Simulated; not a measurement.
Run report: Ga2AsP, geometry relaxation (part 1 of 2)

- system: Ga2AsP (R3m, 4 atoms in the cell)
- method: DFT r2SCAN, scalar-relativistic, plane waves, PAW, no spin polarisation

The structure derives from a Materials Project entry. It belongs to a series of runs on one base structure; here: dispersion relaxed: none. Figures and captions count atoms from 1; the log counts them from 0 in places.

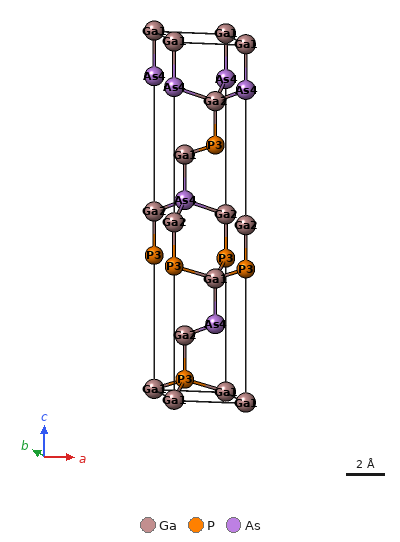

*The starting structure (ball-and-stick view of the cell 3 times as large as that of the calculation, set on its symmetry axes, seen slightly off an axis; atoms are numbered from 1 in the order of the input).*

Near neighbours in the crystal (not all of them lie inside the picture): Ga has 1 As at 2.45 Å and 3 P at 2.39 Å; Ga has 3 As at 2.42 Å and 1 P at 2.36 Å; P has 4 Ga at 2.36 to 2.39 Å; As has 4 Ga at 2.42 to 2.45 Å.

**Input file**
```yaml
crystal:
  lattice:
    - [1.965109438, 1.134556463, 6.4172648725]
    - [-1.965109438, 1.134556463, 6.4172648725]
    - [0.0, -2.2691129261, 6.4172648725]
  atoms:
    - { symbol: Ga, position: [0.9975557, 0.9975557, 0.9975557] }
    - { symbol: Ga, position: [0.50249104, 0.50249104, 0.50249104] }
    - { symbol: P, position: [0.62501978, 0.62501978, 0.62501978] }
    - { symbol: As, position: [0.12493347, 0.12493347, 0.12493347] }
basis:
  ecutwfc: 500
kpoints:
  mp_grid: { grid: [12, 12, 12] }
hamiltonian:
  xc: r2scan
scf:
  occupations: { method: gaussian, width: 0.02 }
output:
  forces: true
  stress: true
  eigenvalues: true
  write_density: true
  write_potential: true
  elf: true
  volumetric_format: npy
relax:
  adjacent_minimum: "off"
  f_tol: 0.01
  max_steps: 60
  cell: { stress_tol: 0.05 }
```

Command:
```bash
dft run input.yaml --threads 1 --pin off --max-ram 2560MiB --backend cpu --events-out ev --progress --plain --runs-dir out
```

**Output**
```
basis.fft_grid_basis auto: the FFT boxes are laid along the combinations [[1, -1, 0], [0, 1, 0], [0, -1, 1]] of the cell's own vectors, 3.930, 6.807 and 3.930 Å long. The dense box has 30×50×30 points. Along the cell's own vectors, as sized, it would have 50×50×50, 2.78 times as many. Of the 6 symmetry operations that the crystal satisfies within crystal.symmetry.tolerance (time reversal apart; of a slab, those that keep its plane) the dense box along the cell's own vectors carries 6, and the one as laid loses 4 of those. basis.fft_grid_basis: typed keeps the cell's own vectors: state it where this run's energies or levels are differenced outside the engine with another run's, or held beside a run that keeps those vectors. Those combinations have planes normal to reciprocal vector 3, as the cell's own vectors have. Each planar average written beside output.write_density, output.write_potential has a row for each plane of the box: 30. The volumetric files lie along those combinations, not along the cell's own vectors: a cube or XSF file states them, and fields.json those of NumPy files.
Engine: dft, x86_64-unknown-linux-gnu
Pseudopotentials: kind: paw
Pseudopotential: Ga, paw, valence charge 13, recommended cutoff 500 eV (meta_gga), Ga.paw
Pseudopotential: P, paw, valence charge 5, recommended cutoff 500 eV (meta_gga), P.paw
Pseudopotential: As, paw, valence charge 15, recommended cutoff 500 eV (meta_gga), As.paw
Functional definition: r2SCAN
  parameter k0 = 0.174
  parameter k1 = 0.065
  parameter a1 = 4.9479
  exchange = r2scan_x(k0 = k0, k1 = k1, a1 = a1)
  correlation = r2scan_c
Crystal: 4 atoms, lattice volume = 85.845 Å³
Basis set: ecut = 500 eV, 2135 PW (Γ), FFT grids on a1−a2, a2, −a2+a3, exchange–correlation on 120×200×120 points (64 copies of the dense FFT grid, shifted against one another)
Bands: 28, of which v1, the nominal top of the filled ones, is band 23 counted from 1 (22 counted from 0)
Symmetry: 6 space group operations
Space group: R3m (ITA 160), of the structure as read, at distance tolerance 4.4e-5 Å
k-points: 189 of 1728 (time reversal used)
Non-local potential: Ga, projectors of the file, l = 0: 2, l = 1: 2, l = 2: 3, l = 3: 1
Non-local potential: P, projectors of the file, l = 0: 2, l = 1: 2, l = 2: 2
Non-local potential: As, projectors of the file, l = 0: 2, l = 1: 2, l = 2: 3, l = 3: 1
PAW form: soft (Blöchl's): semilocal exchange-correlation on the pseudo side does not see the compensation charge
PAW frozen core: Ga, regenerated for the run's functional (the file was generated under x = pbe(κ = 0.804, μ = 0.2195149727645171), c = pbe(β = 0.06672455060314922))
PAW frozen core: P, regenerated for the run's functional (the file was generated under x = pbe(κ = 0.804, μ = 0.2195149727645171), c = pbe(β = 0.06672455060314922))
PAW frozen core: As, regenerated for the run's functional (the file was generated under x = pbe(κ = 0.804, μ = 0.2195149727645171), c = pbe(β = 0.06672455060314922))
PAW one-centre angular grid: Ga, 590 points (default); XC on 160 Gauss nodes
PAW one-centre angular grid: P, 302 points (default); XC on 160 Gauss nodes
PAW one-centre angular grid: As, 590 points (default); XC on 160 Gauss nodes
Initial density: superposition of atomic densities (neutral atoms: chi_scale 0, normalization atom), corrected by the library's trained network
Initial wavefunctions: pseudopotential atomic-orbital guess
Functional: x = r2scan, c = r2scan; τ floored in thin density (d = 2e-4 eV/Å³)
SCF iter   1: F=—  HF=-13206.188116 eV  |F-HF|=—  |Δ(HF+E_count)|=         —  Δρ=8.43e-3  dr2=3.64e-2  dr2_τ=1.13e-2  ethr=1.77e-3  ⟨swp⟩=6.8  Hψ=24411  notcnv=0
preconditioner: auto → Resta (q_TF=auto, 2.459 Å⁻¹)  ε∞=3.5  [insulator: Δε(μ)=1.465 eV  Ē_g=15.086 eV  σ=0.020 eV  W_gap=1.00  n_scr=22 (ndim 8)  ℏωp=24.0 eV  f_vac=0.043  D(μ)=0.00/eV (n_scr^D=0)  ε∞_Penn≈3.5]
SCF iter   2: F=—  HF=-13206.204262 eV  |F-HF|=—  |Δ(HF+E_count)|=   1.61e-2  Δρ=1.99e-3  dr2=2.64e-3  dr2_τ=1.56e-4  ethr=7.92e-5  ⟨swp⟩=3.0  Hψ=12651  notcnv=0  defer=189
SCF iter   3: F=—  HF=-13206.203434 eV  |F-HF|=—  |Δ(HF+E_count)|=   8.29e-4  Δρ=1.83e-3  dr2=1.37e-3  dr2_τ=1.83e-5  ethr=5.74e-6  ⟨swp⟩=2.0  Hψ=9262  notcnv=0  defer=189
SCF iter   4: F=—  HF=-13206.203598 eV  |F-HF|=—  |Δ(HF+E_count)|=   1.64e-4  Δρ=3.66e-4  dr2=1.03e-4  dr2_τ=1.67e-6  ethr=2.98e-6  ⟨swp⟩=2.8  Hψ=9493  notcnv=0  defer=189
SCF iter   5: F=—  HF=-13206.203598 eV  |F-HF|=—  |Δ(HF+E_count)|=   2.76e-9  Δρ=9.22e-5  dr2=8.70e-6  dr2_τ=2.32e-7  ethr=2.23e-7  ⟨swp⟩=2.0  Hψ=9450  notcnv=0  defer=189
SCF iter   6: F=—  HF=-13206.203599 eV  |F-HF|=—  |Δ(HF+E_count)|=   1.28e-6  Δρ=3.94e-5  dr2=1.92e-6  dr2_τ=4.28e-8  ethr=1.89e-8  ⟨swp⟩=2.0  Hψ=9452  notcnv=0  defer=189
SCF iter   7: F=-13206.203600 eV  HF=-13206.203600 eV  |F-HF|=1.09e-8  |Δ(HF+E_count)|=   1.01e-6  Δρ=6.66e-6  dr2=5.55e-8  dr2_τ=1.40e-9  ethr=2.17e-10  ⟨swp⟩=15.3  Hψ=51896  notcnv=0
SCF 1 converged in 7 iterations: F = -13206.203600 eV  dr2 = 5.55e-8
  Residual-converged pass: ⟨swp⟩=1.1  Hψ=6088  notcnv=0  max |occ|·‖R‖ = 7.1e-9 eV (tolerance 1.0e-8 eV)  dr2=5.55e-8  dr2_τ=1.40e-9  dr2_onsite=1.75e-8  max |Δocc| = 0.0e0
  greatest PAW one-centre occupation: 0.999 electrons in one spin orbital (limit 2), on the As atom at site 3 (counted from 0), in its partial waves of l = 2
relax step   1: F+E_penalty+E_count = -13206.20360015 eV  Δ(F+E_penalty+E_count) = +0.000e0 eV  max|allowed force component| = 1.705e-2 eV/Å  Δτ_max = 0.0000 Å  P = +0.021 GPa  Ω = 85.845 Å³  (7 SCF iters, dr2 threshold 1.00e-7 eV, accepted)
Crystal: 4 atoms, lattice volume = 85.858 Å³
Initial density: handed on by an earlier stage of this run
Initial wavefunctions: those handed on with the density
iter 1 solved again at ethr=1.98e-8 eV; its pass at ethr=3.10e-3 eV (dr2=9.09e-6 eV) is discarded
SCF iter   1: F=—  HF=-13206.203601 eV  |F-HF|=—  |Δ(HF+E_count)|=         —  Δρ=1.30e-4  dr2=9.91e-6  dr2_τ=1.45e-5  ethr=1.98e-8  ⟨swp⟩=3.0  Hψ=27148  notcnv=0
preconditioner: auto → Resta (q_TF=auto, 2.459 Å⁻¹)  ε∞=3.6  [insulator: Δε(μ)=1.465 eV  Ē_g=14.951 eV  σ=0.020 eV  W_gap=1.00  n_scr=22 (ndim 8)  ℏωp=24.0 eV  f_vac=0.038  D(μ)=0.00/eV (n_scr^D=0)  ε∞_Penn≈3.6]
SCF iter   2: F=—  HF=-13206.203629 eV  |F-HF|=—  |Δ(HF+E_count)|=   2.76e-5  Δρ=7.05e-5  dr2=2.35e-6  dr2_τ=1.89e-8  ethr=1.98e-8  ⟨swp⟩=2.0  Hψ=8633  notcnv=0
SCF iter   3: F=—  HF=-13206.203629 eV  |F-HF|=—  |Δ(HF+E_count)|=   3.15e-8  Δρ=1.79e-5  dr2=2.41e-7  dr2_τ=3.18e-9  ethr=5.12e-9  ⟨swp⟩=2.2  Hψ=7035  notcnv=0
SCF iter   4: F=-13206.203629 eV  HF=-13206.203629 eV  |F-HF|=1.34e-8  |Δ(HF+E_count)|=   6.41e-8  Δρ=4.88e-6  dr2=1.66e-8  dr2_τ=2.86e-10  ethr=3.95e-11  ⟨swp⟩=8.5  Hψ=39872  notcnv=0
SCF 2 converged in 4 iterations: F = -13206.203629 eV  dr2 = 1.66e-8
  Residual-converged pass: ⟨swp⟩=1.0  Hψ=6055  notcnv=0  max |occ|·‖R‖ = 6.9e-9 eV (tolerance 1.0e-8 eV)  dr2=1.66e-8  dr2_τ=2.86e-10  dr2_onsite=1.80e-8  max |Δocc| = 0.0e0
relax step   2: F+E_penalty+E_count = -13206.20362912 eV  Δ(F+E_penalty+E_count) = -2.896e-5 eV  max|allowed force component| = 6.918e-3 eV/Å  Δτ_max = 0.0016 Å  P = +0.007 GPa  Ω = 85.858 Å³  energy of the carried Pulay correction = -3.380e-6 eV  (4 SCF iters, dr2 threshold 1.82e-8 eV, accepted)
Initial wavefunctions: pseudopotential atomic-orbital guess (no wavefunctions were taken with the density)
iter 1 solved again at ethr=5.09e-7 eV; its pass at ethr=3.10e-3 eV (dr2=2.34e-4 eV) is discarded
SCF iter   1: F=—  HF=-13206.203629 eV  |F-HF|=—  |Δ(HF+E_count)|=         —  Δρ=2.81e-5  dr2=2.71e-8  dr2_τ=6.43e-10  ethr=5.09e-7  ⟨swp⟩=3.1  Hψ=36047  notcnv=0
eigensolver tolerance schedule: the retry pair's looser diagonalisation over-reported the residual by 8630.18 of it (diagonalisation noise at an unbounded share of the residual, at the tolerance the schedule requests for it); recorded, not acted on — ethr = c·dr2/N_el stays at c = 1.0e-1
preconditioner: auto → Resta (q_TF=auto, 2.459 Å⁻¹)  ε∞=3.6  [insulator: Δε(μ)=1.464 eV  Ē_g=14.951 eV  σ=0.020 eV  W_gap=1.00  n_scr=22 (ndim 8)  ℏωp=24.0 eV  f_vac=0.037  D(μ)=0.00/eV (n_scr^D=0)  ε∞_Penn≈3.6]
SCF iter   2: F=—  HF=-13206.203632 eV  |F-HF|=—  |Δ(HF+E_count)|=   3.41e-6  Δρ=1.43e-5  dr2=1.12e-8  dr2_τ=3.82e-8  ethr=5.90e-11  ⟨swp⟩=3.4  Hψ=13105  notcnv=0
SCF iter   3: F=—  HF=-13206.203633 eV  |F-HF|=—  |Δ(HF+E_count)|=   8.29e-7  Δρ=6.37e-6  dr2=3.24e-9  dr2_τ=7.52e-9  ethr=2.43e-11  ⟨swp⟩=2.0  Hψ=8662  notcnv=0
SCF iter   4: F=—  HF=-13206.203633 eV  |F-HF|=—  |Δ(HF+E_count)|=   2.11e-7  Δρ=7.96e-7  dr2=4.82e-10  dr2_τ=4.76e-11  ethr=7.03e-12  ⟨swp⟩=2.6  Hψ=8655  notcnv=0
SCF iter   5: F=—  HF=-13206.203633 eV  |F-HF|=—  |Δ(HF+E_count)|=   1.53e-9  Δρ=8.02e-7  dr2=6.84e-11  dr2_τ=1.12e-10  ethr=1.05e-12  ⟨swp⟩=2.1  Hψ=7916  notcnv=0
SCF iter   6: F=-13206.203633 eV  HF=-13206.203633 eV  |F-HF|=2.91e-11  |Δ(HF+E_count)|=   3.10e-9  Δρ=1.27e-7  dr2=1.07e-11  dr2_τ=3.55e-13  ethr=1.00e-12  ⟨swp⟩=7.7  Hψ=26931  notcnv=0
SCF 3 converged in 6 iterations: F = -13206.203633 eV  dr2 = 1.07e-11
relax step   3: F+E_penalty+E_count = -13206.20363344 eV  Δ(F+E_penalty+E_count) = -4.323e-6 eV  max|allowed force component| = 6.950e-3 eV/Å  Δτ_max = 0.0000 Å  P = +0.007 GPa  Ω = 85.858 Å³  stress off target by 1.06e-2 GPa  SCF on the basis re-selected at this cell (its energy is not comparable with the rows above)  (6 SCF iters)
```

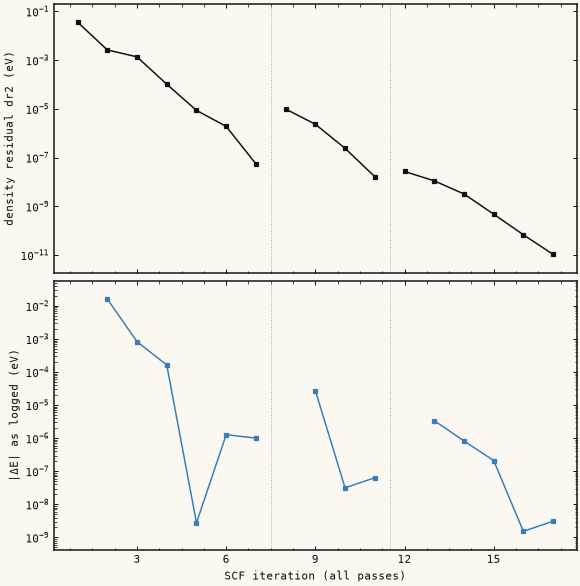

*Convergence of the self-consistent field: density residual dr2 and size of the energy change against the SCF iteration. The dotted lines part the SCF passes of the relaxation: geometry steps, rejected trials and re-solves on a re-selected basis.*

The passes take 7, 4 and 6 iterations.

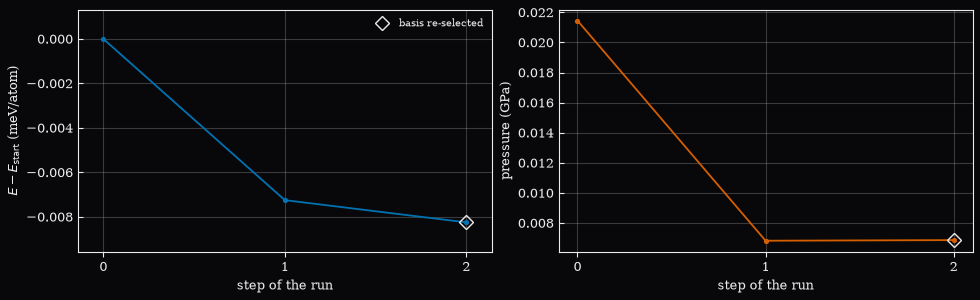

*Progress of the relaxation, step by step (the first geometry is step 0 here and step 1 in the log).*

No atom moves by more than 0.005 Å relative to the cell. The space group stays R3m (No. 160). The energy falls by next to nothing (0.0 meV per atom) in 1 geometry step. Largest force component: 0.017 eV/Å at the start, 0.0069 eV/Å at the end. Pressure: 0.02 GPa at the start and 0.01 GPa at the end. A last SCF at the same geometry on a re-selected plane-wave basis shifts the energy by next to nothing (0.0 meV per atom). (Atoms are counted from 1 in the order of the input.)

The r2SCAN cell relaxation behind this (4 atoms in its input) took 9.4 min of wall time on one thread of Intel Xeon at 2.5 GHz (Skylake/Cascade Lake), with a peak memory of 0.94 GiB. The host was shared with other jobs. The program was a development build.
